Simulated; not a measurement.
**Single-point calculation, with input and output: LuAuC6**

- system: LuAuC6 (P4/mmm, 8 atoms in the cell)
- method: DFT PBE, scalar-relativistic, plane waves, PAW, no spin polarisation

The structure was made by a generator, so it may or may not be a known phase. Figures and captions count atoms from 1; the log counts them from 0 in places.

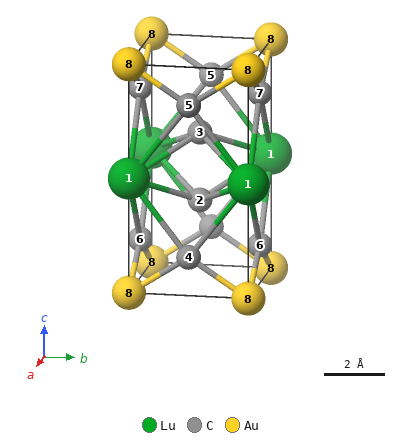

The structure as given in the input (ball-and-stick view of the cell of the calculation, seen slightly off an axis; atoms are numbered from 1 in the order of the input).

## Input file
```yaml
crystal:
  lattice:
    - [4.08621388, 0.0, 0.0]
    - [0.0, 4.08621388, 0.0]
    - [0.0, 0.0, 7.94193562]
  atoms:
    - { symbol: Lu, position: [0.0, 0.0, 0.5] }
    - { symbol: C, position: [0.5, 0.5, 0.35196191] }
    - { symbol: C, position: [0.5, 0.5, 0.64803809] }
    - { symbol: C, position: [0.0, 0.5, 0.16769826] }
    - { symbol: C, position: [0.0, 0.5, 0.83230174] }
    - { symbol: C, position: [0.5, 0.0, 0.16769826] }
    - { symbol: C, position: [0.5, 0.0, 0.83230174] }
    - { symbol: Au, position: [0.0, 0.0, 0.0] }
basis:
  ecutwfc: 420
kpoints:
  mp_grid: { grid: [4, 4, 2] }
hamiltonian:
  xc: pbe
scf:
  occupations: { method: gaussian, width: 0.1 }
  lower_state_search: "off"
output:
  forces: true
  stress: true
  eigenvalues: true
```

Launched with:
```bash
dft run input.yaml --threads 1 --pin off --max-ram 2048MiB --backend cpu --events-out ev --progress --plain --runs-dir out
```

## What the program printed
```
Engine: dft, aarch64-unknown-linux-gnu
Pseudopotentials: kind: paw
Pseudopotential: Lu, paw, valence charge 25, recommended cutoff 420 eV (normal), Lu.paw
Pseudopotential: C, paw, valence charge 4, recommended cutoff 420 eV (normal), C.paw
Pseudopotential: Au, paw, valence charge 19, recommended cutoff 420 eV (normal), Au.paw
Functional definition: PBE
  parameter kappa = 0.804
  parameter beta = 0.06672455060314922
  exchange = pbe_x(kappa = kappa, mu = beta*pi^2/3)
  correlation = pbe_c(beta = beta)
Crystal: 8 atoms, lattice volume = 132.608 Å³
Basis set: ecut = 420 eV, 2619 PW (Γ), exchange–correlation on 60×60×108 points (8 copies of the dense FFT grid, shifted against one another)
Bands: 42, of which v1, the nominal top of the filled ones, is band 34 counted from 1 (33 counted from 0)
Symmetry: 16 space group operations
Space group: P4/mmm (ITA 123), of the structure as read, at distance tolerance 5.1e-5 Å
k-points: 12 of 32
Non-local potential: Lu, projectors of the file, l = 0: 3, l = 1: 2, l = 2: 2, l = 3: 3
Non-local potential: C, projectors of the file, l = 0: 2, l = 1: 2, l = 2: 1
Non-local potential: Au, projectors of the file, l = 0: 3, l = 1: 2, l = 2: 2, l = 3: 1
PAW form: soft (Blöchl's): semilocal exchange-correlation on the pseudo side does not see the compensation charge
PAW one-centre angular grid: Lu, 590 points (default); XC on 64 Gauss nodes
PAW one-centre angular grid: C, 110 points (default); XC on 64 Gauss nodes
PAW one-centre angular grid: Au, 590 points (default); XC on 64 Gauss nodes
Initial density: superposition of atomic densities (neutral atoms: chi_scale 0, normalization atom), corrected by the library's trained network
Initial wavefunctions: pseudopotential atomic-orbital guess
Functional: x = pbe(κ = 0.804, μ = 0.2195149727645171), c = pbe(β = 0.06672455060314922)
SCF iter   1: F=—  HF=-29360.782154 eV  |F-HF|=—  |Δ(HF+E_count)|=         —  Δρ=4.49e-3  dr2=5.80e-2  ethr=1.77e-3  ⟨swp⟩=6.2  Hψ=1952  notcnv=0
preconditioner: auto → LDOS  [insulator: Δε(μ)=0.116 eV  Ē_g=6.854 eV  σ=0.100 eV  W_gap=0.59  n_scr=38 (ndim 8)  ℏωp=23.3 eV  f_vac=0.013  D(μ)=4.02/eV (n_scr^D=36)  ε∞_Penn≈12.5  β→1.0]
SCF iter   2: F=—  HF=-29360.773149 eV  |F-HF|=—  |Δ(HF+E_count)|=   9.01e-3  Δρ=1.19e-3  dr2=1.73e-3  ethr=8.53e-5  ⟨swp⟩=2.7  Hψ=1043  notcnv=0  defer=2
SCF iter   3: F=—  HF=-29360.774879 eV  |F-HF|=—  |Δ(HF+E_count)|=   1.73e-3  Δρ=1.40e-3  dr2=1.90e-3  ethr=2.55e-6  ⟨swp⟩=3.0  Hψ=1052  notcnv=0  defer=1
automatic band count: iteration 3 solves 41 bands in place of 42: the levels show a gap, and the empty bands left out lie too high to hold charge; the band table lists the bands solved (type scf.n_extra_bands for more)
SCF iter   4: F=—  HF=-29360.772405 eV  |F-HF|=—  |Δ(HF+E_count)|=   2.47e-3  Δρ=4.83e-4  dr2=4.11e-4  ethr=2.55e-6  ⟨swp⟩=3.0  Hψ=1054  notcnv=0  defer=1
SCF iter   5: F=—  HF=-29360.772170 eV  |F-HF|=—  |Δ(HF+E_count)|=   2.35e-4  Δρ=1.03e-4  dr2=1.82e-5  ethr=6.05e-7  ⟨swp⟩=2.9  Hψ=933  notcnv=0
automatic band count: iteration 5 solves 40 bands in place of 41: the levels show a gap, and the empty bands left out lie too high to hold charge; the band table lists the bands solved (type scf.n_extra_bands for more)
SCF iter   6: F=—  HF=-29360.772231 eV  |F-HF|=—  |Δ(HF+E_count)|=   6.16e-5  Δρ=3.15e-5  dr2=1.45e-6  ethr=2.67e-8  ⟨swp⟩=2.0  Hψ=870  notcnv=0
SCF iter   7: F=—  HF=-29360.772232 eV  |F-HF|=—  |Δ(HF+E_count)|=   7.10e-7  Δρ=1.47e-5  dr2=3.93e-7  ethr=2.13e-9  ⟨swp⟩=2.0  Hψ=880  notcnv=0
SCF iter   8: F=-29360.772232 eV  HF=-29360.772232 eV  |F-HF|=1.54e-9  |Δ(HF+E_count)|=   1.14e-8  Δρ=2.36e-6  dr2=1.37e-8  ethr=1.47e-10  ⟨swp⟩=9.0  Hψ=3052  notcnv=0
SCF 1 converged in 8 iterations: F = -29360.772232 eV  dr2 = 1.37e-8
  greatest PAW one-centre occupation: 1.001 electrons in one spin orbital (limit 2), on the Au atom at site 7 (counted from 0), in its partial waves of l = 0
SCF converged after 8 iterations
Free energy (F): -29360.772232 eV
Harris-Foulkes:  -29360.772232 eV  (|F-HF|=1.54e-9)
Internal energy: -29360.750878 eV  (E = F + TS)
E sigma→0 (E₀):  -29360.761555 eV
Entropy (-TS):   -0.021354 eV (-2.669 meV/atom)
Fermi energy:    7.435245 eV
--- Per-component energies (eV) ---
  E_band       = -616.160283
  E_kinetic    = 1436.556131
  E_local      = -11135.556467  (includes V_loc(G=0)·N_el)
  E_nonlocal   = 816.848821
  E_hartree    = 4568.820576
  E_xc         = -702.748252
  E_vxc        = -848.070413  (∫ρ·V_xc dr)
  E_paw        = -17658.897296  (= ΣΔE_a)
  E_vpaw       = -23.578962  (= ΣTr[D̂ρ^β])
  E_aug_tail   = 0.001397  (compensation charges beyond the density's cutoff)
  E_ewald      = -6685.775788
  E_smearing   = -0.021354  (= −TS)
  E_closure    = -0.000000  (closes the sum)
  Σ components = -29360.772232   (vs F -29360.772232, Δ=0.00e0)
--- Forces (eV/Å), atoms counted from 1 ---
  atom   1  Lu     0.00000000     0.00000000     0.00000000
  atom   2  C      0.00000000     0.00000000    -0.39813315
  atom   3  C     -0.00000000     0.00000000     0.39813315
  atom   4  C      0.00000000     0.00000000     0.61189821
  atom   5  C      0.00000000     0.00000000    -0.61189821
  atom   6  C     -0.00000000     0.00000000     0.61189821
  atom   7  C      0.00000000     0.00000000    -0.61189821
  atom   8  Au     0.00000000     0.00000000     0.00000000
  max |Σ_I F_I| component: 3.33e-16 eV/Å
--- Stress (GPa, compression-positive) ---
      -25.031209      -0.000000       0.000000
       -0.000000     -25.031209      -0.000000
        0.000000      -0.000000     -28.372527
  P = ⅓ Tr σ = -26.1450 GPa (-261.450 kbar)
--- Band table (eV; the first three rows and the last of 12) ---
  k-point 0: bands = ["-98.7453", "-50.5057", "-50.1389", "-50.1389", "-50.0682", "-21.0621", "-21.0119", "-21.0119", "-4.5945", "-3.1479", "-2.0213", "-1.6206", "0.4065", "0.7469", "0.8244", "0.8244", "0.8297", "0.8297", "0.8359", "0.8463", "1.1021", "1.9999", "1.9999", "2.5008", "3.3171", "3.7425", "4.6237", "4.6237", "4.9743", "6.2095", "6.2095", "6.7604", "7.2859", "7.2859", "7.6198", "8.2992", "9.0421", "9.2658", "9.2658", "9.5204"]
  k-point 1: bands = ["-98.7453", "-50.5057", "-50.1389", "-50.1389", "-50.0682", "-21.0621", "-21.0119", "-21.0119", "-4.3721", "-3.7818", "-1.6162", "-0.8546", "-0.1905", "0.4027", "0.8213", "0.8234", "0.8234", "0.8296", "0.8296", "0.8327", "0.8359", "2.0074", "2.0074", "2.8014", "3.3172", "3.8314", "4.6752", "4.6752", "5.8525", "5.8525", "6.1699", "6.2313", "7.2160", "7.5498", "7.9231", "7.9231", "8.5348", "9.2088", "9.2088", "9.2501"]
  k-point 2: bands = ["-98.7453", "-50.5054", "-50.1395", "-50.1389", "-50.0681", "-21.0602", "-21.0308", "-21.0102", "-4.1760", "-2.8813", "-2.1088", "-1.5405", "-0.4978", "0.6981", "0.8207", "0.8248", "0.8284", "0.8298", "0.8331", "0.8355", "0.8929", "2.0822", "2.2955", "3.0262", "3.0816", "3.1863", "4.5687", "5.0490", "5.0794", "5.8601", "6.2864", "6.3197", "6.7670", "7.3827", "7.9617", "8.3165", "8.3999", "8.8113", "8.9387", "9.2059"]
  k-point 11: bands = ["-98.7453", "-50.5044", "-50.1400", "-50.1400", "-50.0680", "-21.0549", "-21.0449", "-21.0449", "-2.2278", "-2.0894", "-2.0894", "-1.6152", "-1.6152", "-0.5859", "0.8186", "0.8198", "0.8198", "0.8325", "0.8366", "0.8366", "0.8594", "1.7878", "2.5566", "2.6537", "3.5143", "3.6446", "3.6446", "4.0638", "4.3138", "4.5951", "4.5951", "6.2694", "6.2694", "6.6377", "9.1908", "9.3080", "9.3080", "9.4682", "9.6969", "10.0657"]
```

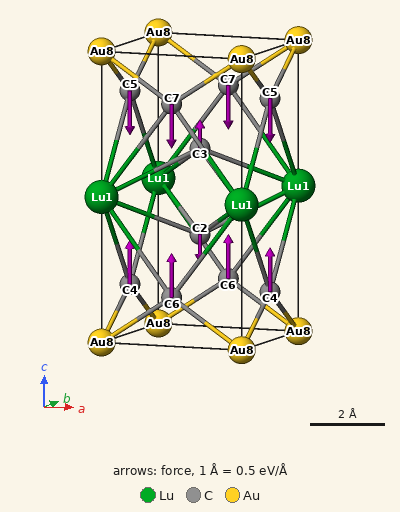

Forces on the atoms as pink arrows (ball-and-stick view of the cell of the calculation, seen slightly off an axis; atoms are numbered from 1 in the order of the input). The largest act on C4, C5, C6, C7 (0.61 eV/Å); C2, C3 (0.40 eV/Å). The geometry is not a stationary point of this energy.

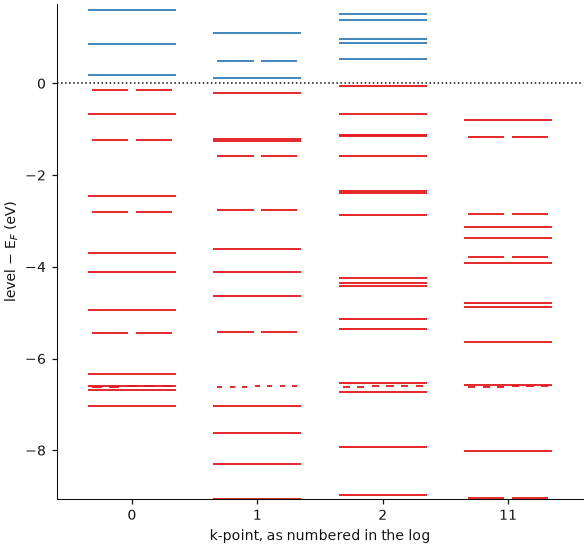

Kohn–Sham levels near the Fermi level (dotted) at the few k-points that the log prints; levels within 0.02 eV of each other stand side by side. The system is metallic on the full mesh.

## Results in brief

| quantity | value |
| --- | --- |
| outcome | converged |
| space group (tolerance 0.01 Å) | P4/mmm (123) |
| electrons treated | 68 |
| free energy | −29360.7722 eV |
| Fermi energy | 7.435 eV |
| gap on the k-point mesh | none (metallic) |
| pressure | −26.14 GPa |
| largest force (length of the vector) | 0.612 eV/Å |
| hardware | 1 thread of Arm Neoverse V2, 24 GiB of memory available, shared host |
| wall time | 5.2 s |
| peak memory | 0.4 GiB |

Spin–orbit coupling is left out, which matters for Au. The cell is under a tension of 26 GPa at this level, so it is not at its equilibrium volume.
